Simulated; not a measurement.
# Collinear magnetic orders of hypothetical RbCrBr3, part 2 of 2

Aim: find out whether hypothetical RbCrBr3 carries moments, and which collinear order costs least.

Plane-wave spin-polarised DFT; first run at r²SCAN with U = 1.4 eV on Cr d; each input names its own settings.

So far, largest site moment (μB): step 4 (order 1, typed as ferro +) 3.71.

### Step 5. Start 2: antiferro q=(0,1/2,1/2) +−

Level of this step: r²SCAN with U = 1.4 eV on Cr d; plane-wave spin-polarised DFT, collinear, default PAW files, self-consistent single point.

Wavevectors q are in fractions of the reciprocal vectors of the first cell as typed.

Now an order with opposed moments, at the same cutoff and smearing.

To compare like with like, the orbital state of the lowest run so far is carried over.

The cell is doubled to 10 atoms to hold this order.

Contents of input.yaml:

```yaml
crystal:
  lattice:
    - [5.25860831, 0.0, 0.0]
    - [0.0, 10.51721662, 0.0]
    - [0.0, 5.25860831, 5.38174749]
  atoms:
    - { symbol: Rb, position: [0.5, 0.0, 0.5] }
    - { symbol: Rb, position: [0.5, 0.5, 0.5] }
    - { symbol: Cr, position: [0.0, 0.0, 0.0], spin: 3.0 }
    - { symbol: Cr, position: [0.0, 0.5, 0.0], spin: -3.0 }
    - { symbol: Br, position: [0.0, 0.75, 0.5] }
    - { symbol: Br, position: [0.0, 0.25, 0.5] }
    - { symbol: Br, position: [0.0, 0.25, 0.0] }
    - { symbol: Br, position: [0.0, 0.75, 0.0] }
    - { symbol: Br, position: [0.5, 0.0, 0.0] }
    - { symbol: Br, position: [0.5, 0.5, 0.0] }
magnetization:
  spin_polarized: true
kpoints:
  mp_grid: { grid: [4, 2, 4] }
hamiltonian:
  xc: r2scan
  hubbard:
    occupation_matrices:
      a1_more:
        matrix:
          - [0.7875, 0.0, 0.0, 0.0, 0.0]
          - [0.0, 0.9929, 0.0, 0.0, 0.0]
          - [0.0, 0.0, 0.9929, 0.0, 0.0]
          - [0.0, 0.0, 0.0, 0.56, 0.0]
          - [0.0, 0.0, 0.0, 0.0, 0.9922]
      a1_less:
        matrix:
          - [0.1021, 0.0, 0.0, 0.0, 0.0]
          - [0.0, 0.0375, 0.0, 0.0, 0.0]
          - [0.0, 0.0, 0.0375, 0.0, 0.0]
          - [0.0, 0.0, 0.0, 0.1165, 0.0]
          - [0.0, 0.0, 0.0, 0.0, 0.0406]
    sites:
      - { site: 2, l: d, u_eff: 1.4, starting_ns: [{ spin: up, occupation_matrix: a1_more }, { spin: down, occupation_matrix: a1_less }] }
      - { site: 3, l: d, u_eff: 1.4, starting_ns: [{ spin: up, occupation_matrix: a1_less }, { spin: down, occupation_matrix: a1_more }] }
scf:
  occupations: { method: fermi_dirac, width: 0.02 }
  lower_state_search: "off"
checkpoint:
  write: ground.run
  compress: false
  write_wavefunctions: false
  write_every: 100000
output:
  write_density: true
  write_potential: true
  elf: true
  volumetric_format: npy
```

Run with:

```bash
> dft run input.yaml --threads 2 --pin off --max-ram 5120MiB --backend cpu --events-out ev --progress --plain --runs-dir out
```

Numbers of over 12 decimals in the logs are rounded to 6 here.

What it wrote:

```text
Rb: projections on atomic orbitals take those of the free atom [Ar 3d10] 4s2 4p6 5s1, of charge +0.00 (hamiltonian.pseudopotentials.projection_atoms); the dataset's partial waves leave at most 2.5e-6 of an orbital's norm unspanned inside its sphere
Cr: projections on atomic orbitals take those of the free atom [Ne] 3s2 3p6 3d5 4s1, of charge +0.00 (hamiltonian.pseudopotentials.projection_atoms); the dataset's partial waves leave at most 7.0e-7 of an orbital's norm unspanned inside its sphere
Br: projections on atomic orbitals take those of the free atom [Ar 3d10] 4s2 4p5, of charge +0.00 (hamiltonian.pseudopotentials.projection_atoms); the dataset's partial waves leave at most 2.8e-6 of an orbital's norm unspanned inside its sphere
Engine: dft, aarch64-unknown-linux-gnu
Pseudopotentials: kind: paw
Pseudopotential: Rb, paw, valence charge 9, recommended cutoff 500 eV (meta_gga), Rb.paw
Pseudopotential: Cr, paw, valence charge 14, recommended cutoff 500 eV (meta_gga), Cr.paw
Pseudopotential: Br, paw, valence charge 7, recommended cutoff 500 eV (meta_gga), Br.paw
Functional definition: r2SCAN
  parameter k0 = 0.174
  parameter k1 = 0.065
  parameter a1 = 4.9479
  exchange = r2scan_x(k0 = k0, k1 = k1, a1 = a1)
  correlation = r2scan_c
Crystal: 10 atoms, lattice volume = 297.643 Å³
Basis set: ecut = 500 eV, 7583 PW (Γ), exchange–correlation on 160×320×240 points (64 copies of the dense FFT grid, shifted against one another)
Bands: 57, of which v1, the nominal top of the filled ones, is band 44 counted from 1 (43 counted from 0)
Symmetry: 8 space group operations
Space group: Cmmm (ITA 65), of the structure as read, at distance tolerance 6.7e-5 Å
Magnetic group: BNS 65.489 (UNI 587), of the structure as read, at distance tolerance 6.7e-5 Å
k-points: 15 of 32
Non-local potential: Rb, projectors of the file, l = 0: 3, l = 1: 2, l = 2: 2
Non-local potential: Cr, projectors of the file, l = 0: 3, l = 1: 2, l = 2: 3, l = 3: 1
Non-local potential: Br, projectors of the file, l = 0: 2, l = 1: 2, l = 2: 2
PAW form: soft (Blöchl's): semilocal exchange-correlation on the pseudo side does not see the compensation charge
PAW frozen core: Rb, regenerated for the run's functional (the file was generated under x = pbe(κ = 0.804, μ = 0.219515), c = pbe(β = 0.066725))
PAW frozen core: Cr, regenerated for the run's functional (the file was generated under x = pbe(κ = 0.804, μ = 0.219515), c = pbe(β = 0.066725))
PAW frozen core: Br, regenerated for the run's functional (the file was generated under x = pbe(κ = 0.804, μ = 0.219515), c = pbe(β = 0.066725))
PAW one-centre angular grid: Rb, 302 points (default); XC on 160 Gauss nodes
PAW one-centre angular grid: Cr, 590 points (default); XC on 160 Gauss nodes
PAW one-centre angular grid: Br, 302 points (default); XC on 160 Gauss nodes
[...]
SCF iter   8: F=-30091.228336 eV  HF=-30091.198315 eV  |F-HF|=3.00e-2  |Δ(HF+E_count)|=   2.53e-2  Δρ=8.84e-4 (↑8.84e-4 ↓8.84e-4)  dr2=3.06e-3  dr2_τ=6.78e-5  dr2_m=1.10e-3  M=0.000 μB ∫|m|=8.327 μB  β_m=0.30  ethr=7.30e-6  ⟨swp⟩=2.1  Hψ=1593  notcnv=0  defer=89
Mixer restart at iter 8: flushing history
spin-set hold released at iteration 8 (site moments contracting): the magnetisation degrees of freedom join the quasi-Newton model from the next iteration; the mixer history was flushed
SCF iter   9: F=-30091.234415 eV  HF=-30091.215083 eV  |F-HF|=1.93e-2  |Δ(HF+E_count)|=   1.68e-2  Δρ=1.18e-3 (↑1.18e-3 ↓1.18e-3)  dr2=5.07e-3  dr2_τ=8.22e-5  dr2_m=1.97e-3  M=0.000 μB ∫|m|=8.319 μB  β_m=0.30  ethr=3.48e-6  ⟨swp⟩=2.0  Hψ=1584  notcnv=0  defer=89  κ⁻¹=1.0e0(r=1)
[...]
SCF iter  40: F=-30091.160214 eV  HF=-30091.161891 eV  |F-HF|=1.68e-3  |Δ(HF+E_count)|=   6.47e-3  Δρ=1.11e-3 (↑1.11e-3 ↓1.11e-3)  dr2=6.89e-3  dr2_τ=1.19e-4  dr2_m=1.42e-3  M=0.000 μB ∫|m|=8.316 μB  β_m=0.30  ethr=1.32e-6  ⟨swp⟩=2.4  Hψ=1623  notcnv=0  defer=90  κ⁻¹=1.1e-5(r=8)
SCF iter  41: F=-30091.152577 eV  HF=-30091.158579 eV  |F-HF|=6.00e-3  |Δ(HF+E_count)|=   3.31e-3  Δρ=1.13e-3 (↑1.13e-3 ↓1.13e-3)  dr2=1.07e-2  dr2_τ=1.30e-4  dr2_m=1.41e-3  M=0.000 μB ∫|m|=8.301 μB  β_m=0.30  ethr=1.32e-6  ⟨swp⟩=2.2  Hψ=1617  notcnv=0  defer=90  κ⁻¹=3.9e-6(r=8)
SCF iter  42: F=-30091.134734 eV  HF=-30091.155071 eV  |F-HF|=2.03e-2  |Δ(HF+E_count)|=   3.51e-3  Δρ=1.64e-3 (↑1.64e-3 ↓1.64e-3)  dr2=2.87e-2  dr2_τ=2.78e-4  dr2_m=2.86e-3  M=0.000 μB ∫|m|=8.257 μB  ethr=1.14e-6  ⟨swp⟩=14.5  Hψ=6751  notcnv=0
Mixer restart at iter 42: flushing history
iteration 42: the SCF's residuals had fallen too slowly under its mixing. It goes on by minimising its free energy, and can end on another state than longer mixing would; under `scf.algorithm: density_mixing` no SCF does so, but by `scf.convergence.dm_fallback`
SCF iter  43: F=-30091.150181 eV  HF=-30091.153805 eV  |F-HF|=3.62e-3  |Δ(HF+E_count)|=   1.27e-3  Δρ=8.29e-4 (↑8.29e-4 ↓8.29e-4)  dr2=4.15e-3  dr2_τ=5.61e-5  dr2_m=7.11e-4  M=0.000 μB ∫|m|=8.278 μB  ethr=1.14e-6  ⟨swp⟩=8.9  Hψ=7232  notcnv=0
SCF iter  44: F=-30091.153723 eV  HF=-30091.153530 eV  |F-HF|=1.93e-4  |Δ(HF+E_count)|=   2.75e-4  Δρ=2.93e-4 (↑2.93e-4 ↓2.93e-4)  dr2=2.02e-4  dr2_τ=8.83e-6  dr2_m=1.25e-4  M=0.000 μB ∫|m|=8.263 μB  ethr=1.14e-6  ⟨swp⟩=6.7  Hψ=4512  notcnv=0
SCF iter  45: F=-30091.265654 eV  HF=-30091.265645 eV  |F-HF|=9.10e-6  |Δ(HF+E_count)|=   1.12e-1  Δρ=4.44e-4 (↑4.44e-4 ↓4.44e-4)  dr2=9.88e-4  dr2_τ=5.23e-5  dr2_m=3.01e-4  M=0.000 μB ∫|m|=8.233 μB  ethr=2.29e-7  ⟨swp⟩=10.5  Hψ=6124  notcnv=0
SCF iter  46: F=-30091.266071 eV  HF=-30091.266083 eV  |F-HF|=1.19e-5  |Δ(HF+E_count)|=   4.37e-4  Δρ=7.26e-5 (↑7.26e-5 ↓7.26e-5)  dr2=3.75e-5  dr2_τ=6.86e-7  dr2_m=8.17e-6  M=0.000 μB ∫|m|=8.244 μB  ethr=2.29e-7  ⟨swp⟩=6.7  Hψ=4287  notcnv=0
SCF iter  47: F=-30091.266139 eV  HF=-30091.266140 eV  |F-HF|=1.77e-6  |Δ(HF+E_count)|=   5.78e-5  Δρ=1.71e-5 (↑1.71e-5 ↓1.71e-5)  dr2=3.08e-6  dr2_τ=8.44e-8  dr2_m=2.60e-7  M=0.000 μB ∫|m|=8.246 μB  ethr=4.26e-8  ⟨swp⟩=5.1  Hψ=3272  notcnv=0
SCF iter  48: F=-30091.266144 eV  HF=-30091.266144 eV  |F-HF|=8.34e-8  |Δ(HF+E_count)|=   3.70e-6  Δρ=3.16e-6 (↑3.16e-6 ↓3.16e-6)  dr2=1.29e-7  dr2_τ=3.23e-9  dr2_m=5.96e-9  M=0.000 μB ∫|m|=8.246 μB  ethr=3.50e-9  ⟨swp⟩=3.7  Hψ=3033  notcnv=0
Error: SIGTERM received: cancelled by the caller after 48 completed SCF iterations
```

Elapsed: 4.7 min, on 2 threads of Arm Neoverse V2, shared host; peak memory 2 GiB.

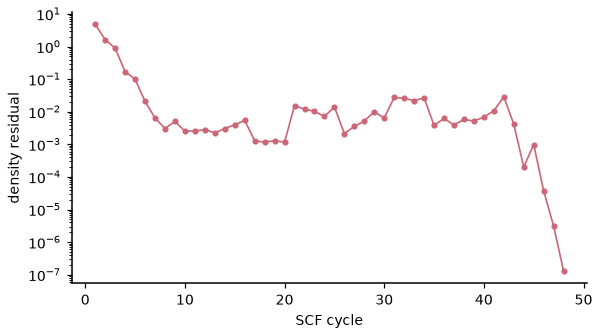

Residual by cycle in this run.

The run was cut off at its time limit.

After 48 cycles the residual stands at 1.3e-7.

The program's message: “Error: SIGTERM received: cancelled by the caller after 48 completed SCF iterations”

### Step 6. Start 3: antiferro q=(0,1/2,0) +−

The density is converged from the given moments; the state reached depends on that start.

To compare like with like, the orbital state of the lowest run so far is carried over.

The cell is doubled to 10 atoms to hold this order.

input.yaml: that of step 5 with these lines changed.

```diff
@@ -4,10 +4,10 @@
     - [0.0, 10.51721662, 0.0]
-    - [0.0, 5.25860831, 5.38174749]
+    - [0.0, 0.0, 5.38174749]
   atoms:
-    - { symbol: Rb, position: [0.5, 0.0, 0.5] }
-    - { symbol: Rb, position: [0.5, 0.5, 0.5] }
+    - { symbol: Rb, position: [0.5, 0.25, 0.5] }
+    - { symbol: Rb, position: [0.5, 0.75, 0.5] }
     - { symbol: Cr, position: [0.0, 0.0, 0.0], spin: 3.0 }
     - { symbol: Cr, position: [0.0, 0.5, 0.0], spin: -3.0 }
-    - { symbol: Br, position: [0.0, 0.75, 0.5] }
-    - { symbol: Br, position: [0.0, 0.25, 0.5] }
+    - { symbol: Br, position: [0.0, 0.0, 0.5] }
+    - { symbol: Br, position: [0.0, 0.5, 0.5] }
     - { symbol: Br, position: [0.0, 0.25, 0.0] }
@@ -49,6 +49 @@
   write_every: 100000
-output:
-  write_density: true
-  write_potential: true
-  elf: true
-  volumetric_format: npy
```

What it wrote:

```text
[...]
Crystal: 10 atoms, lattice volume = 297.643 Å³
Basis set: ecut = 500 eV, 7575 PW (Γ), exchange–correlation on 160×320×160 points (64 copies of the dense FFT grid, shifted against one another)
Bands: 57, of which v1, the nominal top of the filled ones, is band 44 counted from 1 (43 counted from 0)
Symmetry: 8 space group operations
[...]
k-points: 18 of 32
[...]
--- Specified on-site occupations, and those of the state reported ---
  electrons in the specified blocks: 9.3194 specified, 9.2784 found
  site 2 (l=d) ↑: largest change of an orbital's occupation 0.0941; electrons 4.3255 specified, 4.2966 found; spectral distance 0.1060
  site 3 (l=d) ↓: largest change of an orbital's occupation 0.0941; electrons 4.3255 specified, 4.2966 found; spectral distance 0.1060
[...]
Occupation matrices written to <dir>
[key lines of the parts left out:]
SCF converged after 19 iterations
Magnetization: 0.0000 μB (44.0000 up, 44.0000 down)
Free energy (F): -30091.431312 eV
Fermi energy:    5.040529 eV
```

Run time: 46 s. Hardware: 2 threads; peak memory 1.5 GiB.

Site moment by atom:

| atom | site moment (μB) |
| --- | --- |
| Rb1 | 0.00 |
| Rb2 | 0.00 |
| Cr3 | 3.69 |
| Cr4 | -3.69 |
| Br5 | -0.01 |
| Br6 | 0.01 |
| Br7 | 0.00 |
| Br8 | 0.00 |
| Br9 | -0.04 |
| Br10 | 0.04 |

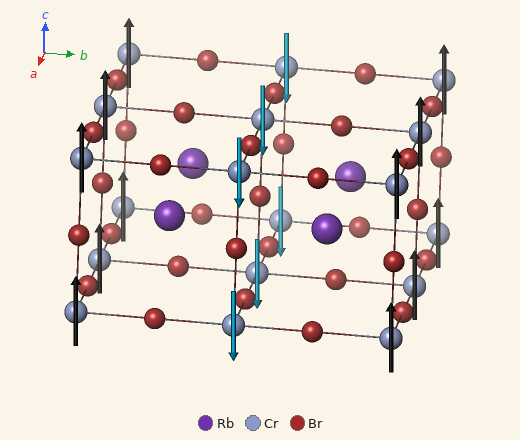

Site moment as arrows, the longest 3.69 μB. Up and down stand for the sign. Arrows give size and sign along the axis of quantisation, drawn up and down the page. The two directions have two colours. 2×1×1 cells are drawn. Some periodic images of atoms are drawn too.

The run ends antiferromagnetic, with moments up to 3.69 μB, 18.8 meV an atom above the first run in free energy.

### Step 7. Start 4: antiferro q=(1/2,1/2,1/2) +−

A self-consistent run from these starting moments shows which magnetic state they lead to.

To compare like with like, the orbital state of the lowest run so far is carried over.

This order needs a doubled cell of 10 atoms.

This run holds the same structure in another cell (a 5.259 → 10.517 Å, b 10.517 → 7.437 Å, c 5.382 → 7.524 Å, α 90.0 → 60.4°, β 90.0 → 45.7°, γ 90.0 → 45.0°).

input.yaml, the sections that differ from step 6:

```yaml
crystal:
  lattice:
    - [10.51721662, 0.0, 0.0]
    - [5.25860831, 5.25860831, 0.0]
    - [5.25860831, 0.0, 5.38174749]
  atoms:
    - { symbol: Rb, position: [0.75, 0.5, 0.5] }
    - { symbol: Rb, position: [0.25, 0.5, 0.5] }
    - { symbol: Cr, position: [0.0, 0.0, 0.0], spin: 3.0 }
    - { symbol: Cr, position: [0.5, 0.0, 0.0], spin: -3.0 }
    - { symbol: Br, position: [0.75, 0.0, 0.5] }
    - { symbol: Br, position: [0.25, 0.0, 0.5] }
    - { symbol: Br, position: [0.75, 0.5, 0.0] }
    - { symbol: Br, position: [0.25, 0.5, 0.0] }
    - { symbol: Br, position: [0.25, 0.0, 0.0] }
    - { symbol: Br, position: [0.75, 0.0, 0.0] }
kpoints:
  mp_grid: { grid: [2, 4, 4] }
# magnetization, hamiltonian, scf, checkpoint: as in step 6
```

What it wrote:

```text
[...]
Crystal: 10 atoms, lattice volume = 297.643 Å³
Basis set: ecut = 500 eV, 7607 PW (Γ), exchange–correlation on 320×240×240 points (64 copies of the dense FFT grid, shifted against one another)
Bands: 57, of which v1, the nominal top of the filled ones, is band 44 counted from 1 (43 counted from 0)
Symmetry: 16 space group operations
[...]
k-points: 10 of 32
[...]
Free energy (F): -30091.179431 eV
[...]
Internal energy: -30091.179431 eV  (E = F + TS)
E sigma→0 (E₀):  -30091.179431 eV
Entropy (-TS):   -0.000000 eV (-0.000 meV/atom)
Fermi energy:    4.894565 eV
[...]
--- Specified on-site occupations, and those of the state reported ---
  electrons in the specified blocks: 9.3194 specified, 9.1663 found
[...]
Occupation matrices written to <dir>
[key lines of the parts left out:]
SCF converged after 16 iterations
Magnetization: 0.0000 μB (44.0000 up, 44.0000 down)
```

It took 58 s on 2 threads; peak memory 1.9 GiB; 1.9 min of CPU time.

The run ends antiferromagnetic, with moments up to 3.59 μB, 44.0 meV an atom above the first run in free energy.

### Step 8. Energies of the orders

Lowest of the starts tried; no proof of the ground state. Ranking, by row:

| typed order | final state | order kept | energy over the lowest (meV an atom) | energy (meV a magnetic atom) | largest moment (μB) | net moment (μB a cell) | atoms |
| --- | --- | --- | --- | --- | --- | --- | --- |
| ferro + | ferromagnetic | yes | 0 | 0 | 3.709 | 4 | 5 |
| antiferro q=(0,1/2,0) +- | antiferromagnetic | yes | 18.85 | 94.24 | 3.686 | 0 | 10 |
| antiferro q=(1/2,1/2,1/2) +- | antiferromagnetic | yes | 44.04 | 220.2 | 3.593 | 0 | 10 |

### Step 9. Check by the couplings

Couplings from a run on the lowest state (constrained moments), for some of the shells:

| pair | distance (Å) | mean J (meV) | range within the shell (meV) |
| --- | --- | --- | --- |
| Cr–Cr | 5.26 | 13.9 | 0 |
| Cr–Cr | 5.38 | 16.4 | 0 |
| Cr–Cr | 7.44 | 0.153 | 0 |
| Cr–Cr | 7.52 | 0.362 | 0 |

With E = −Σ J e·e over ordered pairs, summed pair by pair out to 9.18 Å, the orders cost (meV a magnetic atom):

| typed order | self-consistent | from the couplings |
| --- | --- | --- |
| ferro + | 0.0 | 0.0 |
| antiferro q=(0,1/2,0) +- | 94.2 | 59.9 |
| antiferro q=(1/2,1/2,1/2) +- | 220.2 | 177.0 |

### Step 10. What came out

* lowest state found: ferromagnetic (typed ferro +)
* largest site moment in that state: 3.71 μB
* net moment a cell in that state: 4 μB
* next state: antiferromagnetic, 94.2 meV a magnetic atom higher

What this shows: Of the runs that finished, the ferromagnetic state from the start «ferro +» lies lowest, with moments up to 3.71 μB, 94 meV a magnetic atom below the next, an antiferromagnetic state. The moments on Cr change by no more than 4 % between the orders, so they keep their size. The couplings rank the orders as the self-consistent runs do; the largest miss is 43.2 meV, on an order at 220 meV. Not in the ranking, since the run did not finish: «antiferro q=(0,1/2,1/2) +−». Over both relaxations the volume changed by +39.2 %. The shortest Cr–Cr distance went from 4.57 to 5.26 Å.

**Limits.** Only the starts of this study were tried; further patterns, canted and longer-period orders are not in the ranking. The compound is invented; its stability against other structures was not tested.

[Logs and program files are shortened in this print: banners, set-up blocks, solver, clock and traceback lines can be left out without a mark of their own.]

[Logs are printed without paths, hosts, clocks, repeated set-up lines and the standing remarks that a program may print on its own settings, such as how far it seeks lower states.]

[Hosts, paths, dates, database ids (printed as entryN), source tags and the programs' standing remarks are cut or masked in the printed files.]

[Where a cell is said to come from a database of computed structures, the database is the Materials Project.]
